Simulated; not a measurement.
# CaZnC2O6 (R-3): Zn_C, q = 0, part 2 of 2

Aim: the structure, spin and electronic states of Zn_C in CaZnC2O6 (R-3) with charge 0. The model is a cell of 80 host atoms with 1 C taken out and 1 Zn put in.

Plane-wave PAW DFT, PBEsol; relaxation and single points of a defect supercell.

So far: The starting structure; Relaxation, PBEsol.

### 2. Relaxation, PBEsol (continued)

Level of this step: plane-wave PAW DFT, PBEsol; relaxation of all atoms of a defect supercell.

Relaxation path:

| step | energy less that of the first step (eV) | largest force component (eV/Å) |
| --- | --- | --- |
| 1 | 0.0000 | 43.0748 |
| 2 | -17.0837 | 13.4276 |
| 3 | -20.7750 | 6.1505 |
| 4 | -22.1656 | 1.6522 |
| 5 | -22.1763 | 0.8366 |
| 6 | -22.2369 | 0.5212 |
| 7 | -22.4720 | 0.1607 |
| 8 | -22.4885 | 0.2413 |
| 9 | -22.5359 | 0.2446 |
| 10 | -22.5757 | 0.1775 |
| 11 | -22.5871 | 0.2393 |
| 12 | -22.5990 | 0.1536 |
| 13 | -22.6048 | 0.0495 |
| 14 | -22.6054 | 0.0496 |
| 15 | -22.6071 | 0.0200 |
| 16 | -22.6072 | 0.0030 |

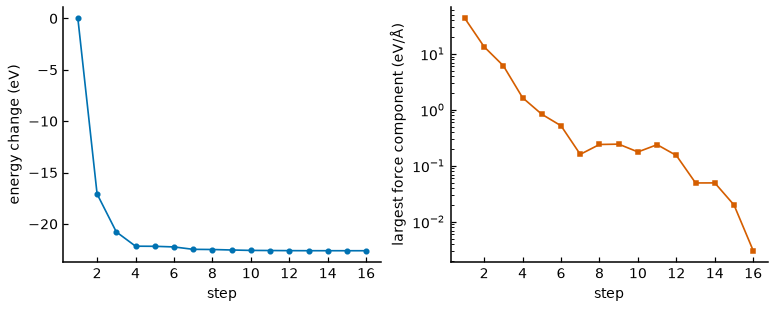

Energy and largest force along the relaxation.

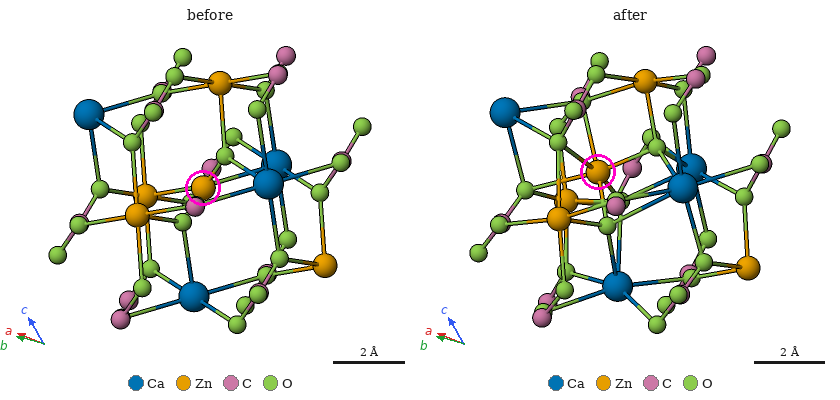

Before and after: the atoms that start within 5 Å of the centre. Zn13, which moves most, is ringed if it is among them.

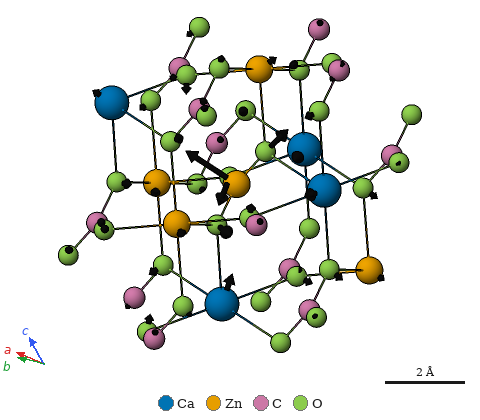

Displacements in the relaxation from the typed sites near the centre, exaggerated, the mean shift taken out; the longest in the cell stands for 0.87 Å.

The atoms that moved most (Å, from the sites as typed, ahead of the random displacement, the mean shift of all atoms taken out):

| atom | dx | dy | dz | length |
| --- | --- | --- | --- | --- |
| Zn13 | 0.001 | 0.000 | 0.866 | 0.866 |
| O57 | 0.196 | 0.424 | -0.140 | 0.487 |
| O35 | -0.464 | -0.043 | -0.138 | 0.486 |
| O6 | 0.268 | -0.381 | -0.138 | 0.486 |
| Ca71 | 0.045 | -0.300 | 0.076 | 0.312 |
| Ca21 | 0.237 | 0.189 | 0.076 | 0.312 |
| Ca41 | -0.281 | 0.111 | 0.076 | 0.312 |
| O10 | 0.008 | 0.166 | -0.111 | 0.200 |

The largest force component ends at 0.0030 eV/Å, within the tolerance of 0.02 eV/Å. The energy fell by 22.61 eV, counted from the randomly displaced start.

Neighbours of Zn13 at the end:

| atom | distance (Å) |
| --- | --- |
| O35 | 1.879 |
| O6 | 1.879 |
| O57 | 1.879 |
| O10 | 2.271 |
| O58 | 2.273 |
| O39 | 2.274 |
| Zn52 | 2.945 |
| Zn2 | 2.945 |
| Zn32 | 2.945 |

### 3. Single point

Defect states can disperse in a cell of this size, so the energy is taken again at a 2×2×2 shifted mesh, on the relaxed structure. This run also reports how far each state near the gap is spread.

The sampling is now a 2×2×2 shifted mesh.

Contents of q0.point/input.yaml:

```yaml
crystal:
  checkpoint: "../q0.relax_smeared.run"
  host: checkpoint
basis:
  ecutwfc: 420
  xc_grid: 2
hamiltonian:
  xc: pbesol
kpoints:
  mp_grid: { grid: [2, 2, 2], shift: [0.5, 0.5, 0.5] }
scf:
  occupations: { method: fermi_dirac, width: 0.01 }
  max_iter: 80
output:
  forces: true
  eigenvalues: true
  charged_corrections:
    epsilon: [3.38, 3.38, 2.61]
    static_epsilon: [10.54, 10.54, 8.61]
    defect_position: [0.378862, 0.378862, 0.878862]
  eigenstates: { localisation: true }
  populations: true
  band_densities: [{ bands: [v1, v1] }, { bands: [c1, c1] }]
  write_density: true
  write_potential: true
  volumetric_format: npy
checkpoint:
  read: "../q0.relax_smeared.run"
  write: "../q0.point.run"
  compress: false
  write_wavefunctions: false
  write_every: 100000
```

The run is started by

```console
$ dft run input.yaml --threads 4 --pin off --max-ram 7536MiB --backend cpu --events-out ev --progress --plain --runs-dir out
```

Numbers of over 12 decimals in the logs are rounded to 6 here.

The program printed:

```text
[...]
crystal.checkpoint: the structure is that of <dir>, a `relax` run, at its step 16: its result, under pbesol at a charge of 0 e; 80 atoms read, 0 with a starting moment; crystal.structure_sha256 for this input is
[...]
Crystal: 80 atoms, lattice volume = 851.613 Å³
Basis set: ecut = 420 eV, 16631 PW (Γ), exchange–correlation on 162×162×162 points (8 copies of the dense FFT grid, shifted against one another)
Bands: 348, of which v1, the nominal top of the filled ones, is band 268 counted from 1 (267 counted from 0)
Symmetry: 1 space group operations
[...]
k-points: 4 of 8 (time reversal used)
[...]
Stability of the state it starts from, as read at its close in the unpolarized treatment: not read negative (Ritz values of 1 − χ₀K, real part plus size of imaginary part, from 1.2 to 1.2, by its mixing steps under no symmetry)
[...]
iter 1 solved again at ethr=8.83e-6 eV; its pass at ethr=3.10e-3 eV (dr2=4.73e-2 eV) is discarded
[...]
SCF iter  33: F=-74523.892989 eV  HF=-74523.892989 eV  |F-HF|=6.50e-8  |Δ(HF+E_count)|=   7.57e-9  Δρ=3.03e-6  dr2=7.24e-8  ethr=1.87e-11  ⟨swp⟩=7.0  Hψ=7362  notcnv=0
SCF 1 converged in 33 iterations: F = -74523.892989 eV  dr2 = 7.24e-8
[...]
SCF converged after 33 iterations
Free energy (F): -74523.892989 eV
[...]
Internal energy: -74523.873846 eV  (E = F + TS)
E sigma→0 (E₀):  -74523.883418 eV
Entropy (-TS):   -0.019144 eV (-0.239 meV/atom)
Fermi energy:    6.040996 eV
[...]
--- Forces (eV/Å), atoms counted from 1 ---
  atom   1  Ca    -0.00110905    -0.04706894     0.00142786
  atom   2  Zn    -0.05272306     0.08722232     0.02141315
  [... 3 atoms left out ...]
  atom   6  O      0.04257590    -0.09740707    -0.03751605
  [... 3 atoms left out ...]
  atom  10  O     -0.00757772    -0.01192831     0.02256664
  [... 2 atoms left out ...]
  atom  13  Zn    -0.00161840    -0.00054925     0.03020217
  [... 7 atoms left out ...]
  atom  21  Ca     0.03432401     0.00596029     0.01798809
  [... 13 atoms left out ...]
  atom  35  O     -0.10543731     0.01261474    -0.03828888
  [... 3 atoms left out ...]
  atom  39  O     -0.00643246     0.01260383     0.02185661
  [... 1 atom left out ...]
  atom  41  Ca    -0.02370868     0.02502681     0.01717342
  [... 15 atoms left out ...]
  atom  57  O      0.06421328     0.08372560    -0.03851401
  atom  58  O      0.01374234    -0.00005517     0.02170901
  [... 12 atoms left out ...]
  atom  71  Ca    -0.01021205    -0.03231167     0.01776663
  [... 9 atoms left out ...]
  max |Σ_I F_I| component: 2.98e-5 eV/Å
--- Band table (eV) ---
[...]
[... further k-points left out ...]
--- Löwdin populations: 80 sites ---
  site symbol       q [e]
     0     Ca      8.2967
     1     Zn     10.4850
  [... 3 atoms left out ...]
     5      O      7.0590
  [... 3 atoms left out ...]
     9      O      6.6582
  [... 2 atoms left out ...]
    12     Zn     10.4313
  [... 7 atoms left out ...]
    20     Ca      8.3020
  [... 13 atoms left out ...]
    34      O      7.0587
  [... 3 atoms left out ...]
    38      O      6.6581
  [... 1 atom left out ...]
    40     Ca      8.3021
  [... 15 atoms left out ...]
    56      O      7.0594
    57      O      6.6582
  [... 12 atoms left out ...]
    70     Ca      8.3020
  [... 9 atoms left out ...]
  spilling = 0.010463 (of n_electrons = 536.000000)
--- Band densities, each state counted as filled ---
  window                                       electrons  max residual (eV)  cut levels
  bands: [v1, v1]                               2.000000             1.6e-9           0
  bands: [c1, c1]                               2.000000             8.1e-9           0
```

The job ended after 93 s (4 threads of INTEL XEON PLATINUM 8581C at 2.30GHz (Emerald Rapids), shared host; peak memory 5.2 GiB; 5.9 min of CPU time).

Under PBEsol at a 2×2×2 shifted mesh the largest force component on this structure is 0.11 eV/Å, so it isn't at rest in these settings.

From eigenstates.tsv, first k-point; energies on the run's zero. The participation number counts the atoms that a state is spread over, of 80; bands count from 0.

| spin | band | energy (eV) | occupation | participation | largest share on | share |
| --- | --- | --- | --- | --- | --- | --- |
| both | 263 | 5.597 | 2.00 | 10.6 | O6 | 0.17 |
| both | 264 | 5.638 | 2.00 | 24.9 | O18 | 0.07 |
| both | 265 | 5.644 | 2.00 | 25.4 | O19 | 0.07 |
| both | 266 | 5.854 | 2.00 | 9.6 | O30 | 0.18 |
| both | 267 | 6.038 | 1.15 | 8.1 | O6 | 0.21 |
| both | 268 | 6.039 | 1.09 | 8.2 | O35 | 0.22 |
| both | 269 | 9.781 | 0.00 | 42.0 | Zn62 | 0.07 |
| both | 270 | 10.045 | 0.00 | 48.4 | Zn22 | 0.04 |
| both | 271 | 10.541 | 0.00 | 40.6 | C14 | 0.08 |
| both | 272 | 10.609 | 0.00 | 12.3 | C14 | 0.24 |
| both | 273 | 10.724 | 0.00 | 23.4 | C44 | 0.12 |

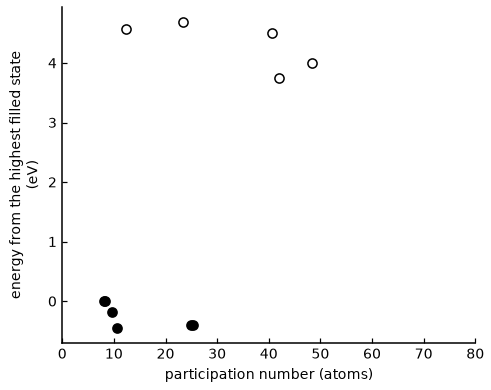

States next to the filling edge at the first k-point: energy against spread. Filled marks are occupied, open marks empty.

Valence electrons by atom (Löwdin), nearest atoms first, with the excess over far atoms of the same element, which can also hold differences between inequivalent host sites (the log counts sites from 0):

| atom | distance from the centre (Å) | electrons | excess |
| --- | --- | --- | --- |
| Zn13 | 0.86 | 10.431 | -0.074 |
| O35 | 1.58 | 7.059 | 0.411 |
| O6 | 1.58 | 7.059 | 0.411 |
| O57 | 1.59 | 7.059 | 0.412 |
| Ca21 | 2.83 | 8.302 | 0.005 |
| Ca71 | 2.84 | 8.302 | 0.005 |
| Ca41 | 2.84 | 8.302 | 0.005 |
| O39 | 2.90 | 6.658 | 0.011 |

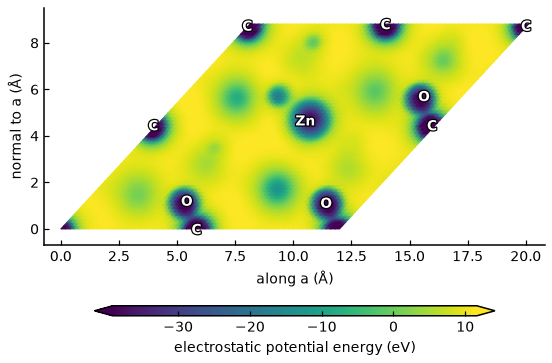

Electrostatic potential energy in the ac plane at fractional y = 0.379, through the centre, with atoms of C and Zn and O within 0.45 Å of it. With pseudopotentials it is smooth inside the atoms' cores, unlike the true potential.

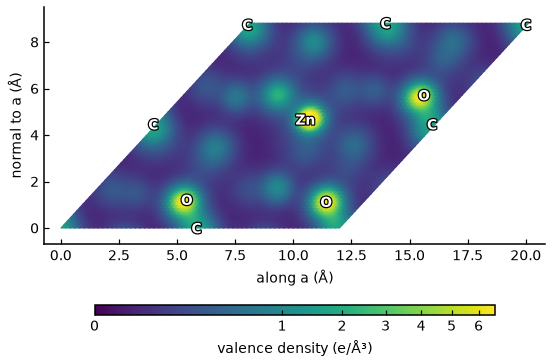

Valence density in the ac plane at fractional y = 0.379, through the centre, with atoms of C and Zn and O within 0.45 Å of it. It is the smooth field of the valence electrons, not physical close to the nuclei. The colour scale is stretched toward low values.

From the caveats of place-levels on the PBEsol run of this state at a 2×2×2 shifted mesh, each cut to its opening words:

- charge 0: its displacements don't fall off away from the defect: farther atoms stand 0.078 Å off the host's places

### 4. Summary of results

```
charge                                                                 : 0
total moment                                                           : none, the run has no spin polarisation
energy over the lowest state of this charge, uncorrected               : 0.36 eV
energy gained in the first finished relaxation of this state as set up : 22.61 eV, from the randomly displaced start
largest displacement from the ideal sites                              : 0.87 Å
neighbours of Zn13                                                     : O 1.88, O 1.88, O 1.88, O 2.27, O 2.27, O 2.27 Å
move of Zn13 off its site                                              : 0.87 Å
states at the filling edge                                             : filled in part
```

At charge 0 the cell relaxes by 22.61 eV from its start (a figure that depends in part on that start) in its first finished relaxation; after the last one (PBEsol) atoms stand up to 0.87 Å from the ideal sites. place-levels (PBEsol) holds charge 0 at 2 μB (lowest) and 0 μB (0.36 eV over the lowest), and puts (0/−1) at 1.03 eV above the valence top, with a gap of 4.05 eV. Another run of this charge, with another spin or start, lies 0.36 eV lower under PBEsol at a 2×2×2 shifted mesh, so this is not the ground state. The energy fell by 22.607 eV from the randomly displaced start; against the sites as typed, Zn13 ends farthest off, by 0.87 Å, once the mean shift is taken out. Zn13 ends 0.86 Å from where it was put, so the defect's name tells the start alone. Under PBEsol at a 2×2×2 shifted mesh, some levels at the filling edge are filled in part, under a smearing of 0.01 eV. Fixed occupations did not converge here, and a width of 0.01 eV did. Keep in mind: PBEsol makes the gap too small and tends to spread out bound carriers; force components of up to 0.11 eV/Å remain in a run at the final settings.

[Logs are printed without paths, hosts, clocks, repeated set-up lines and the standing remarks that a program may print on its own settings, such as how far it seeks lower states.]

[Hosts, paths, dates, database ids (printed as entryN), source tags and the programs' standing remarks are cut or masked in the printed files.]

[A defect's name tells the site on which it was built; relaxed atoms can leave that site.]

[For some hosts the program warned that the k-mesh of the response run may be too coarse for force constants and the static dielectric constant; such warnings are not shown here.]
